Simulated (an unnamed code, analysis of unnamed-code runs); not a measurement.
## Charge state +1 of V_Br (site 2) in Li6MgBr8 (Fm-3m)

Aim: the structure, spin and electronic states of V_Br (site 2) in Li6MgBr8 (Fm-3m) with charge +1. The model is a cell of 60 host atoms with 1 Br taken out.

Calculated with the unnamed code; plane-wave PAW DFT, r2SCAN; relaxation and single points of a defect supercell at fixed charge in a uniform background.

## 1. The starting structure

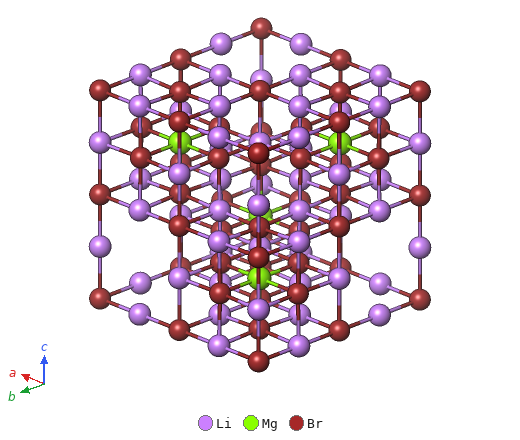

The starting structure, seen from a free direction (lithium purple, magnesium green, bromine red). Some periodic images of atoms are drawn too.

The cell holds 59 atoms: 24 Li, 4 Mg and 31 Br. Its edges and angles: a = 10.980 Å, b = 10.980 Å, c = 10.980 Å, α = 90.0°, β = 90.0°, γ = 90.0°. It derives from Li6MgBr8 (space group Fm-3m). Nearest the centre at fractional (0.250, 0.250, 0.750): Li2 at 2.74 Å, Li7 at 2.74 Å, Li13 at 2.74 Å, Li9 at 2.74 Å, Li21 at 2.74 Å, Li17 at 2.74 Å, Br54 at 3.88 Å, Br53 at 3.88 Å. The cell carries charge +1.

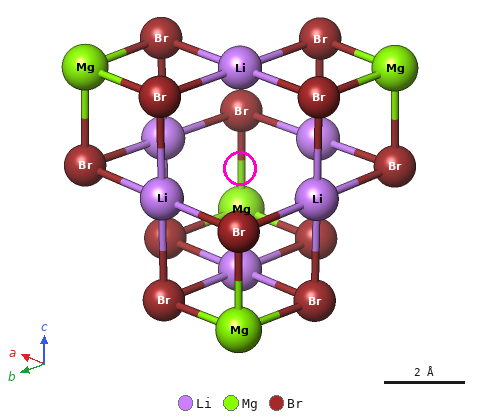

The atoms within 5 Å of the centre. A ring marks the centre wherever it is empty.

Screening for the image-charge correction: ε∞ = 3.52, ε0 = 11.03, from a response run on this crystal (DFPT, PBEsol) at that run's own cell.

The cell's shortest repeat is 11.0 Å.

## 2. Geometry, r2SCAN

Each atom starts 0.08 Å or so off its site in a random direction: a symmetric start keeps its symmetry, and would miss off-centre moves and Jahn–Teller distortions. Forces are taken at the zone centre alone. The cell holds 1 electron fewer than the neutral one, with a uniform background that keeps it neutral on the whole.

The input, qp1.relax_smeared/input.yaml:

```yaml
crystal:
  lattice:
    - [10.97961234, 0.0, 0.0]
    - [0.0, 10.97961234, 0.0]
    - [0.0, 0.0, 10.97961234]
  atoms:
    - { symbol: Li, position: [0.25, 0.0, 0.25] }
    - { symbol: Li, position: [0.25, 0.5, 0.75] }
    - { symbol: Li, position: [0.75, 0.0, 0.75] }
    - { symbol: Li, position: [0.75, 0.5, 0.25] }
    - { symbol: Li, position: [0.0, 0.25, 0.25] }
    - { symbol: Li, position: [0.0, 0.75, 0.75] }
    - { symbol: Li, position: [0.5, 0.25, 0.75] }
    - { symbol: Li, position: [0.5, 0.75, 0.25] }
    - { symbol: Li, position: [0.0, 0.25, 0.75] }
    - { symbol: Li, position: [0.0, 0.75, 0.25] }
    - { symbol: Li, position: [0.5, 0.25, 0.25] }
    - { symbol: Li, position: [0.5, 0.75, 0.75] }
    - { symbol: Li, position: [0.25, 0.0, 0.75] }
    - { symbol: Li, position: [0.25, 0.5, 0.25] }
    - { symbol: Li, position: [0.75, 0.0, 0.25] }
    - { symbol: Li, position: [0.75, 0.5, 0.75] }
    - { symbol: Li, position: [0.25, 0.25, 0.0] }
    - { symbol: Li, position: [0.25, 0.75, 0.5] }
    - { symbol: Li, position: [0.75, 0.25, 0.5] }
    - { symbol: Li, position: [0.75, 0.75, 0.0] }
    - { symbol: Li, position: [0.25, 0.25, 0.5] }
    - { symbol: Li, position: [0.25, 0.75, 0.0] }
    - { symbol: Li, position: [0.75, 0.25, 0.0] }
    - { symbol: Li, position: [0.75, 0.75, 0.5] }
    - { symbol: Mg, position: [0.0, 0.0, 0.0] }
    - { symbol: Mg, position: [0.0, 0.5, 0.5] }
    - { symbol: Mg, position: [0.5, 0.0, 0.5] }
    - { symbol: Mg, position: [0.5, 0.5, 0.0] }
    - { symbol: Br, position: [0.25, 0.25, 0.25] }
    - { symbol: Br, position: [0.25, 0.75, 0.75] }
    - { symbol: Br, position: [0.75, 0.25, 0.75] }
    - { symbol: Br, position: [0.75, 0.75, 0.25] }
    - { symbol: Br, position: [0.25, 0.25, 0.75] }
    - { symbol: Br, position: [0.25, 0.75, 0.25] }
    - { symbol: Br, position: [0.75, 0.25, 0.25] }
    - { symbol: Br, position: [0.75, 0.75, 0.75] }
    - { symbol: Br, position: [0.0, 0.24328835, 0.0] }
    - { symbol: Br, position: [0.0, 0.74328835, 0.5] }
    - { symbol: Br, position: [0.5, 0.24328835, 0.5] }
    - { symbol: Br, position: [0.5, 0.74328835, 0.0] }
    - { symbol: Br, position: [0.25671165, 0.0, 0.5] }
    - { symbol: Br, position: [0.25671165, 0.5, 0.0] }
    - { symbol: Br, position: [0.75671165, 0.0, 0.0] }
    - { symbol: Br, position: [0.75671165, 0.5, 0.5] }
    - { symbol: Br, position: [0.24328835, 0.0, 0.0] }
    - { symbol: Br, position: [0.24328835, 0.5, 0.5] }
    - { symbol: Br, position: [0.74328835, 0.0, 0.5] }
    - { symbol: Br, position: [0.74328835, 0.5, 0.0] }
    - { symbol: Br, position: [0.0, 0.0, 0.75671165] }
    - { symbol: Br, position: [0.0, 0.5, 0.25671165] }
    - { symbol: Br, position: [0.5, 0.0, 0.25671165] }
    - { symbol: Br, position: [0.5, 0.5, 0.75671165] }
    - { symbol: Br, position: [0.0, 0.0, 0.24328835] }
    - { symbol: Br, position: [0.0, 0.5, 0.74328835] }
    - { symbol: Br, position: [0.5, 0.0, 0.74328835] }
    - { symbol: Br, position: [0.5, 0.5, 0.24328835] }
    - { symbol: Br, position: [0.0, 0.25671165, 0.5] }
    - { symbol: Br, position: [0.0, 0.75671165, 0.0] }
    - { symbol: Br, position: [0.5, 0.25671165, 0.0] }
    - { symbol: Br, position: [0.5, 0.75671165, 0.5] }
  supercell: [1, 1, 1]
  defects: [{ vacancy: 32 }]
total_charge: 1
basis:
  ecutwfc: 500
  xc_grid: 2
hamiltonian:
  xc: r2scan
kpoints:
  mp_grid: { grid: [1, 1, 1] }
scf:
  occupations: { method: fermi_dirac, width: 0.01 }
  max_iter: 100
output:
  forces: true
  charged_corrections: { epsilon: 3.52, static_epsilon: 11.03 }
relax:
  f_tol: 0.01
  max_steps: 80
  random_displacement: { amplitude: 0.08, seed: 7 }
checkpoint:
  write: "../qp1.relax_smeared.run"
  compress: false
  write_wavefunctions: true
  write_every: 100000
```

Run with:

```bash
$ dft run input.yaml --threads 4 --pin off --max-ram 7536MiB --backend cpu --events-out ev --progress --plain --runs-dir out
```

Numbers of over 12 decimals in the logs are rounded to 6 here.

The program printed:

```text
[... repeated set-up lines and file paths are left out, and long positions are rounded to six places ...]
Engine: dft, aarch64-unknown-linux-gnu
Pseudopotentials: kind: paw
Pseudopotential: Li, paw, valence charge 3, recommended cutoff 500 eV (meta_gga), Li.paw
Pseudopotential: Mg, paw, valence charge 10, recommended cutoff 500 eV (meta_gga), Mg.paw
Pseudopotential: Br, paw, valence charge 7, recommended cutoff 500 eV (meta_gga), Br.paw
Functional definition: r2SCAN
  parameter k0 = 0.174
  parameter k1 = 0.065
  parameter a1 = 4.9479
  exchange = r2scan_x(k0 = k0, k1 = k1, a1 = a1)
  correlation = r2scan_c
Crystal: 59 atoms, lattice volume = 1323.613 Å³
Basis set: ecut = 500 eV, 33401 PW (Γ), exchange–correlation on 162×162×162 points (8 copies of the dense FFT grid, shifted against one another)
Bands: 223, of which v1, the nominal top of the filled ones, is band 164 counted from 1 (163 counted from 0)
Symmetry: 1 space group operations
k-points: 1
Non-local potential: Li, projectors of the file, l = 0: 3, l = 1: 2, l = 2: 1
Non-local potential: Mg, projectors of the file, l = 0: 3, l = 1: 2, l = 2: 1
Non-local potential: Br, projectors of the file, l = 0: 2, l = 1: 2, l = 2: 2
PAW form: soft (Blöchl's): semilocal exchange-correlation on the pseudo side does not see the compensation charge
PAW frozen core: Mg, regenerated for the run's functional (the file was generated under x = pbe(κ = 0.804, μ = 0.219515), c = pbe(β = 0.066725))
PAW frozen core: Br, regenerated for the run's functional (the file was generated under x = pbe(κ = 0.804, μ = 0.219515), c = pbe(β = 0.066725))
PAW one-centre angular grid: Li, 302 points (default); XC on 327 of its mesh's 2665 points in the sphere
PAW one-centre angular grid: Mg, 302 points (default); XC on 224 Gauss nodes
PAW one-centre angular grid: Br, 302 points (default); XC on 160 Gauss nodes
Initial density: superposition of atomic densities (neutral atoms scaled as one to the charged cell's electrons: chi_scale 0, normalization atom), corrected by the library's trained network
Initial wavefunctions: pseudopotential atomic-orbital guess
Functional: x = r2scan, c = r2scan; τ floored in thin density (d = 2e-4 eV/Å³)
SCF iter   1: F=—  HF=-99311.017726 eV  |F-HF|=—  |Δ(HF+E_count)|=         —  Δρ=5.42e-3  dr2=5.08e-1  dr2_τ=1.00e-1  ethr=1.77e-3  ⟨swp⟩=7.0  Hψ=1016  notcnv=0  defer=45
preconditioner: auto → Resta (q_TF=auto, 2.162 Å⁻¹)  ε∞=2.6  [insulator: Δε(μ)=4.045 eV  Ē_g=12.673 eV  σ=0.010 eV  W_gap=1.00  n_scr=250 (ndim 8)  ℏωp=16.1 eV  f_vac=0.018  D(μ)=0.00/eV (n_scr^D=0)  ε∞_Penn≈2.6]
SCF iter   2: F=—  HF=-99311.442804 eV  |F-HF|=—  |Δ(HF+E_count)|=   4.25e-1  Δρ=2.53e-3  dr2=1.35e-1  dr2_τ=2.07e-3  ethr=1.55e-4  ⟨swp⟩=3.0  Hψ=403  notcnv=0  defer=50
SCF iter   3: F=—  HF=-99311.451901 eV  |F-HF|=—  |Δ(HF+E_count)|=   9.10e-3  Δρ=5.01e-4  dr2=7.68e-3  dr2_τ=1.56e-4  ethr=4.11e-5  ⟨swp⟩=4.0  Hψ=330  notcnv=0  defer=50
SCF iter   4: F=—  HF=-99311.453709 eV  |F-HF|=—  |Δ(HF+E_count)|=   1.81e-3  Δρ=1.27e-4  dr2=6.25e-4  dr2_τ=7.20e-6  ethr=2.34e-6  ⟨swp⟩=3.0  Hψ=268  notcnv=0  defer=50
SCF iter   5: F=—  HF=-99311.455664 eV  |F-HF|=—  |Δ(HF+E_count)|=   1.96e-3  Δρ=2.89e-5  dr2=2.35e-5  dr2_τ=4.94e-7  ethr=1.90e-7  ⟨swp⟩=2.0  Hψ=323  notcnv=0  defer=50
SCF iter   6: F=-99311.455703 eV  HF=-99311.455702 eV  |F-HF|=9.29e-7  |Δ(HF+E_count)|=   3.79e-5  Δρ=7.61e-6  dr2=1.35e-6  dr2_τ=5.20e-8  ethr=7.62e-10  ⟨swp⟩=5.0  Hψ=689  notcnv=0
SCF 1 converged in 6 iterations: F = -99311.455703 eV  dr2 = 1.35e-6
  greatest PAW one-centre occupation: 1.000 electrons in one spin orbital (limit 2), on the Mg atom at site 27 (counted from 0), in its partial waves of l = 0
relax step   1: F+E_penalty+E_count = -99311.45570331 eV  Δ(F+E_penalty+E_count) = +0.000e0 eV  max|allowed force component| = 7.226e-1 eV/Å  Δτ_max = 0.0000 Å  (6 SCF iters, dr2 threshold 2.50e-6 eV, accepted)
[... the SCF cycles and remarks between the steps are left out from here to the last step ...]
relax step   2: F+E_penalty+E_count = -99312.52794348 eV  Δ(F+E_penalty+E_count) = -1.072e0 eV  max|allowed force component| = 2.356e-1 eV/Å  Δτ_max = 0.1950 Å  (7 SCF iters, dr2 threshold 3.26e-5 eV, accepted)
relax step   3: F+E_penalty+E_count = -99312.67280886 eV  Δ(F+E_penalty+E_count) = -1.449e-1 eV  max|allowed force component| = 2.167e-2 eV/Å  Δτ_max = 0.1178 Å  (6 SCF iters, dr2 threshold 3.47e-6 eV, accepted)
SCF iter   1: F=—  HF=-99312.670543 eV  |F-HF|=—  |Δ(HF+E_count)|=         —  Δρ=9.94e-4  dr2=7.50e-3  dr2_τ=1.18e-2  ethr=1.69e-5  ⟨swp⟩=6.0  Hψ=605  notcnv=0  defer=53
SCF iter   2: F=—  HF=-99312.672623 eV  |F-HF|=—  |Δ(HF+E_count)|=   2.08e-3  Δρ=5.03e-4  dr2=1.77e-3  dr2_τ=1.33e-4  ethr=2.29e-6  ⟨swp⟩=3.0  Hψ=400  notcnv=0  defer=53
SCF iter   3: F=—  HF=-99312.673175 eV  |F-HF|=—  |Δ(HF+E_count)|=   5.52e-4  Δρ=4.85e-5  dr2=2.15e-5  dr2_τ=1.56e-6  ethr=5.38e-7  ⟨swp⟩=2.0  Hψ=337  notcnv=0  defer=53
SCF iter   4: F=—  HF=-99312.674768 eV  |F-HF|=—  |Δ(HF+E_count)|=   1.59e-3  Δρ=1.33e-5  dr2=2.00e-6  dr2_τ=5.48e-8  ethr=6.57e-9  ⟨swp⟩=2.0  Hψ=334  notcnv=0  defer=53
SCF iter   5: F=—  HF=-99312.674769 eV  |F-HF|=—  |Δ(HF+E_count)|=   1.22e-6  Δρ=2.63e-6  dr2=1.43e-7  dr2_τ=7.94e-9  ethr=6.10e-10  ⟨swp⟩=2.0  Hψ=296  notcnv=0  defer=53
SCF iter   6: F=-99312.674769 eV  HF=-99312.674769 eV  |F-HF|=5.65e-9  |Δ(HF+E_count)|=   5.87e-8  Δρ=8.39e-7  dr2=8.18e-9  dr2_τ=3.77e-10  ethr=3.05e-11  ⟨swp⟩=4.0  Hψ=637  notcnv=0
SCF 4 converged in 6 iterations: F = -99312.674769 eV  dr2 = 8.18e-9
relax step   4: F+E_penalty+E_count = -99312.67476911 eV  Δ(F+E_penalty+E_count) = -1.960e-3 eV  max|allowed force component| = 4.550e-3 eV/Å  Δτ_max = 0.0156 Å  (6 SCF iters, accepted)
NSCF: frozen V_eff on 1 k-points
the band table was solved once a step of the walk had ended and its energy, with any forces and stress, was formed, with the checks that follow a solve (1222 applications of the Hamiltonian). They found nothing against the state; [...]
iter 1 solved again at ethr=2.58e-12 eV; its pass at ethr=3.10e-3 eV (dr2=8.48e-9 eV) is discarded
SCF iter   1: F=—  HF=-99312.674769 eV  |F-HF|=—  |Δ(HF+E_count)|=         —  Δρ=8.39e-7  dr2=8.16e-9  dr2_τ=3.78e-10  ethr=2.58e-12  ⟨swp⟩=2.0  Hψ=743  notcnv=0
SCF iter   2: F=-99312.674769 eV  HF=-99312.674769 eV  |F-HF|=2.81e-9  |Δ(HF+E_count)|=   4.64e-9  Δρ=4.81e-7  dr2=2.55e-9  dr2_τ=8.61e-11  ethr=2.49e-12  ⟨swp⟩=2.0  Hψ=391  notcnv=0
SCF 5 converged in 2 iterations: F = -99312.674769 eV  dr2 = 2.55e-9
NSCF: frozen V_eff on 1 k-points
the band table was solved once a step of the walk had ended and its energy, with any forces and stress, was formed, with the checks that follow a solve (850 applications of the Hamiltonian). They found nothing against the state; [...]
SCF converged after 2 iterations
Free energy (F): -99312.674769 eV
Harris-Foulkes:  -99312.674769 eV  (|F-HF|=2.81e-9)
Internal energy: -99312.674769 eV  (E = F + TS)
E sigma→0 (E₀):  -99312.674769 eV
Fermi energy:    4.082880 eV
--- Per-component energies (eV) ---
  E_band       = -4379.047047
  E_kinetic    = 4997.190698
  E_local      = -17765.834494  (includes V_loc(G=0)·N_el)
  E_nonlocal   = 1752.608379
  E_hartree    = 5705.207118
  E_xc         = -8155.726955
  E_vxc        = -4095.081602  (∫ρ·V_xc dr)
  E_paw        = -72085.916039  (= ΣΔE_a)
  E_vpaw       = -890.272546  (= ΣTr[D̂ρ^β])
  E_aug_tail   = -0.002352  (compensation charges beyond the density's cutoff)
  E_vtau       = 211.930531  (kinetic-family band-sum trace: ∫τ·v_τ [+ j·A + Jᵃ·Aᵃ] dr)
  E_ewald      = -13755.192285
  E_core_change = -5.008838  (= ΣΔE_core)
  E_smearing   = -0.000000  (= −TS)
  E_closure    = -0.000000  (closes the sum)
  E_deformation_potential = 10.169540  (in the stress; not in F)
  Σ components = -99312.674769   (vs F -99312.674769, Δ=0.00e0)
--- Forces (eV/Å), atoms counted from 1 ---
  atom   1  Li     0.00005899    -0.00016030     0.00083285
  atom   2  Li    -0.00063796    -0.00025563     0.00012072
  [... 4 atoms left out ...]
  atom   7  Li     0.00051038    -0.00034604    -0.00022053
  [... 1 atom left out ...]
  atom   9  Li     0.00019701    -0.00046327    -0.00128970
  [... 3 atoms left out ...]
  atom  13  Li     0.00064958    -0.00112163     0.00011606
  [... 3 atoms left out ...]
  atom  17  Li    -0.00096013     0.00085952    -0.00088724
  [... 3 atoms left out ...]
  atom  21  Li    -0.00019592     0.00126562     0.00146110
  [... 22 atoms left out ...]
  atom  44  Br     0.00069291     0.00010902    -0.00130266
  [... 6 atoms left out ...]
  atom  51  Br    -0.00082770    -0.00102688    -0.00082871
  [... 1 atom left out ...]
  atom  53  Br     0.00162972    -0.00143030     0.00035545
  atom  54  Br    -0.00117357     0.00107359     0.00005309
  [... 5 atoms left out ...]
  max |Σ_I F_I| component: 1.01e-3 eV/Å
--- Charged-cell corrections in eV (Makov–Payne, q = +1.000 e, ε = 11.030) ---
  F (periodic)     = -99312.674769  (uncorrected; the corrections below are reported, never added to it)
  E_corr1          = +0.168680  (monopole, q²α_M/2εL)
  F Makov-Payne    = -99312.506089  (F + E_corr1; no measured alignment; for a localised charge, not one spread in a band: unchecked)
  no potential alignment in this run, which stands beside a crystal: run the host's input off dft write-host-input, and read the two finished runs by dft place-levels (neither reads a slab, a wire or a sheet, whose cell leaves a vacuum)
--- Band table (eV) ---
  k-point 0: bands = ["-75.2929", "-75.2927", "-75.2925", "-75.2923", [... 215 left out ...] "10.9791", "11.0713", "11.0714", "11.1993"]
--- Relaxed structure (4 steps of the walk, 4 accepted, 0 SCFs on fresh bases) ---
  F+E_penalty+E_count = -99312.67476911 eV   max|allowed force component| = 4.550e-3 eV/Å
  atoms:
    - { symbol: Li, position: [0.250659, -0.004085, 0.249540] }
    - { symbol: Li, position: [0.250551, 0.521722, 0.749737] }
    [... 4 atoms left out ...]
    - { symbol: Li, position: [0.523387, 0.249044, 0.749733] }
    [... 1 atom left out ...]
    - { symbol: Li, position: [-0.022191, 0.249199, 0.749912] }
    [... 3 atoms left out ...]
    - { symbol: Li, position: [0.250431, -0.023787, 0.749642] }
    [... 3 atoms left out ...]
    - { symbol: Li, position: [0.250731, 0.248955, 0.022560] }
    [... 3 atoms left out ...]
    - { symbol: Li, position: [0.250588, 0.248789, 0.476857] }
    [... 22 atoms left out ...]
    - { symbol: Br, position: [0.245956, 0.004633, -0.005923] }
    [... 6 atoms left out ...]
    - { symbol: Br, position: [0.495007, 0.493421, 0.754254] }
    [... 1 atom left out ...]
    - { symbol: Br, position: [0.006124, 0.493463, 0.745045] }
    - { symbol: Br, position: [0.494996, 0.004506, 0.745016] }
    [... 5 atoms left out ...]
```

Elapsed: 66 s, on 4 threads of Arm Neoverse V1, shared host; peak memory 1.8 GiB; 4.2 min of CPU time.

The steps of the relaxation:

```tsv
step	energy less that of the first step (eV)	largest force component (eV/Å)
1	0.0000	0.7226
2	-1.0722	0.2356
3	-1.2171	0.0217
4	-1.2191	0.0046
```

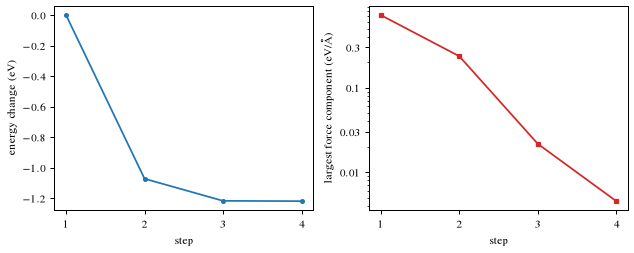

Energy and largest force along the relaxation.

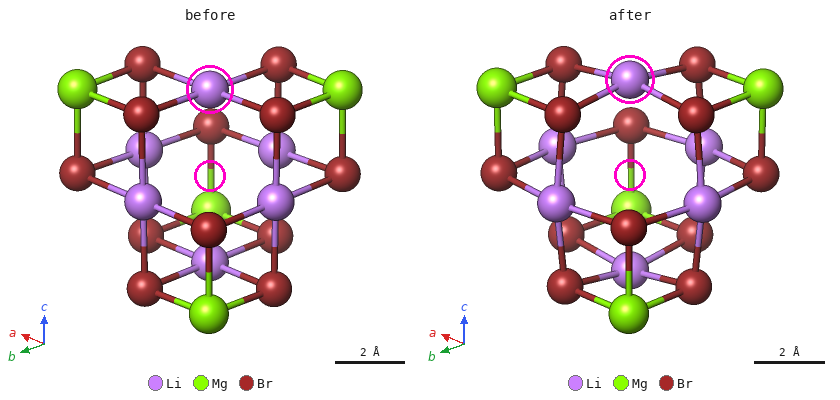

Before and after: the atoms that start within 5 Å of the centre. Li17, which moves most, is ringed if it is among them. A ring with no atom in it marks the empty centre.

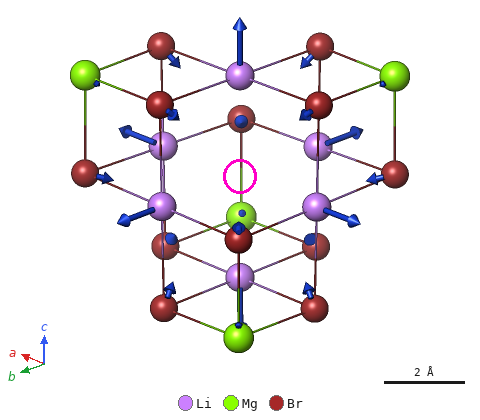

Displacements in the relaxation from the typed sites near the centre, exaggerated, the mean shift taken out; the longest in the cell stands for 0.25 Å. A ring marks the centre wherever it is empty.

The atoms that moved most (Å, from the sites as typed, ahead of the random displacement, the mean shift of all atoms taken out):

```tsv
atom	dx	dy	dz	length
Li17	0.002	0.000	0.251	0.251
Li21	0.000	-0.002	-0.250	0.250
Li7	0.250	0.001	0.001	0.250
Li9	-0.250	0.002	0.003	0.250
Li13	-0.002	-0.250	0.000	0.250
Li2	0.000	0.250	0.001	0.250
Br56	0.062	-0.023	0.063	0.091
Br45	0.023	-0.061	0.063	0.091
```

The largest force component ends at 0.0046 eV/Å, within the tolerance of 0.01 eV/Å. The energy fell by 1.22 eV, counted from the randomly displaced start.

The atoms nearest to the centre after the run:

```tsv
atom	distance (Å)
Li2	2.983
Li9	2.989
Li17	2.993
Li21	2.999
Li7	3.002
Li13	3.006
Br53	3.784
Br41	3.784
Br36	3.789
Br45	3.789
Br56	3.792
Br51	3.792
Br58	3.798
Br48	3.798
Br44	3.800
Br38	3.802
```

(Part 1 of 2 ends here.)

[Logs are printed without paths, hosts, clocks, repeated set-up lines and the standing remarks that a program may print on its own settings, such as how far it seeks lower states.]

[Hosts, paths, dates, database ids (printed as entryN), source tags and the programs' standing remarks are cut or masked in the printed files.]

[A defect's name tells the site on which it was built; relaxed atoms can leave that site.]

[For some hosts the program warned that the k-mesh of the response run may be too coarse for force constants and the static dielectric constant; such warnings are not shown here.]
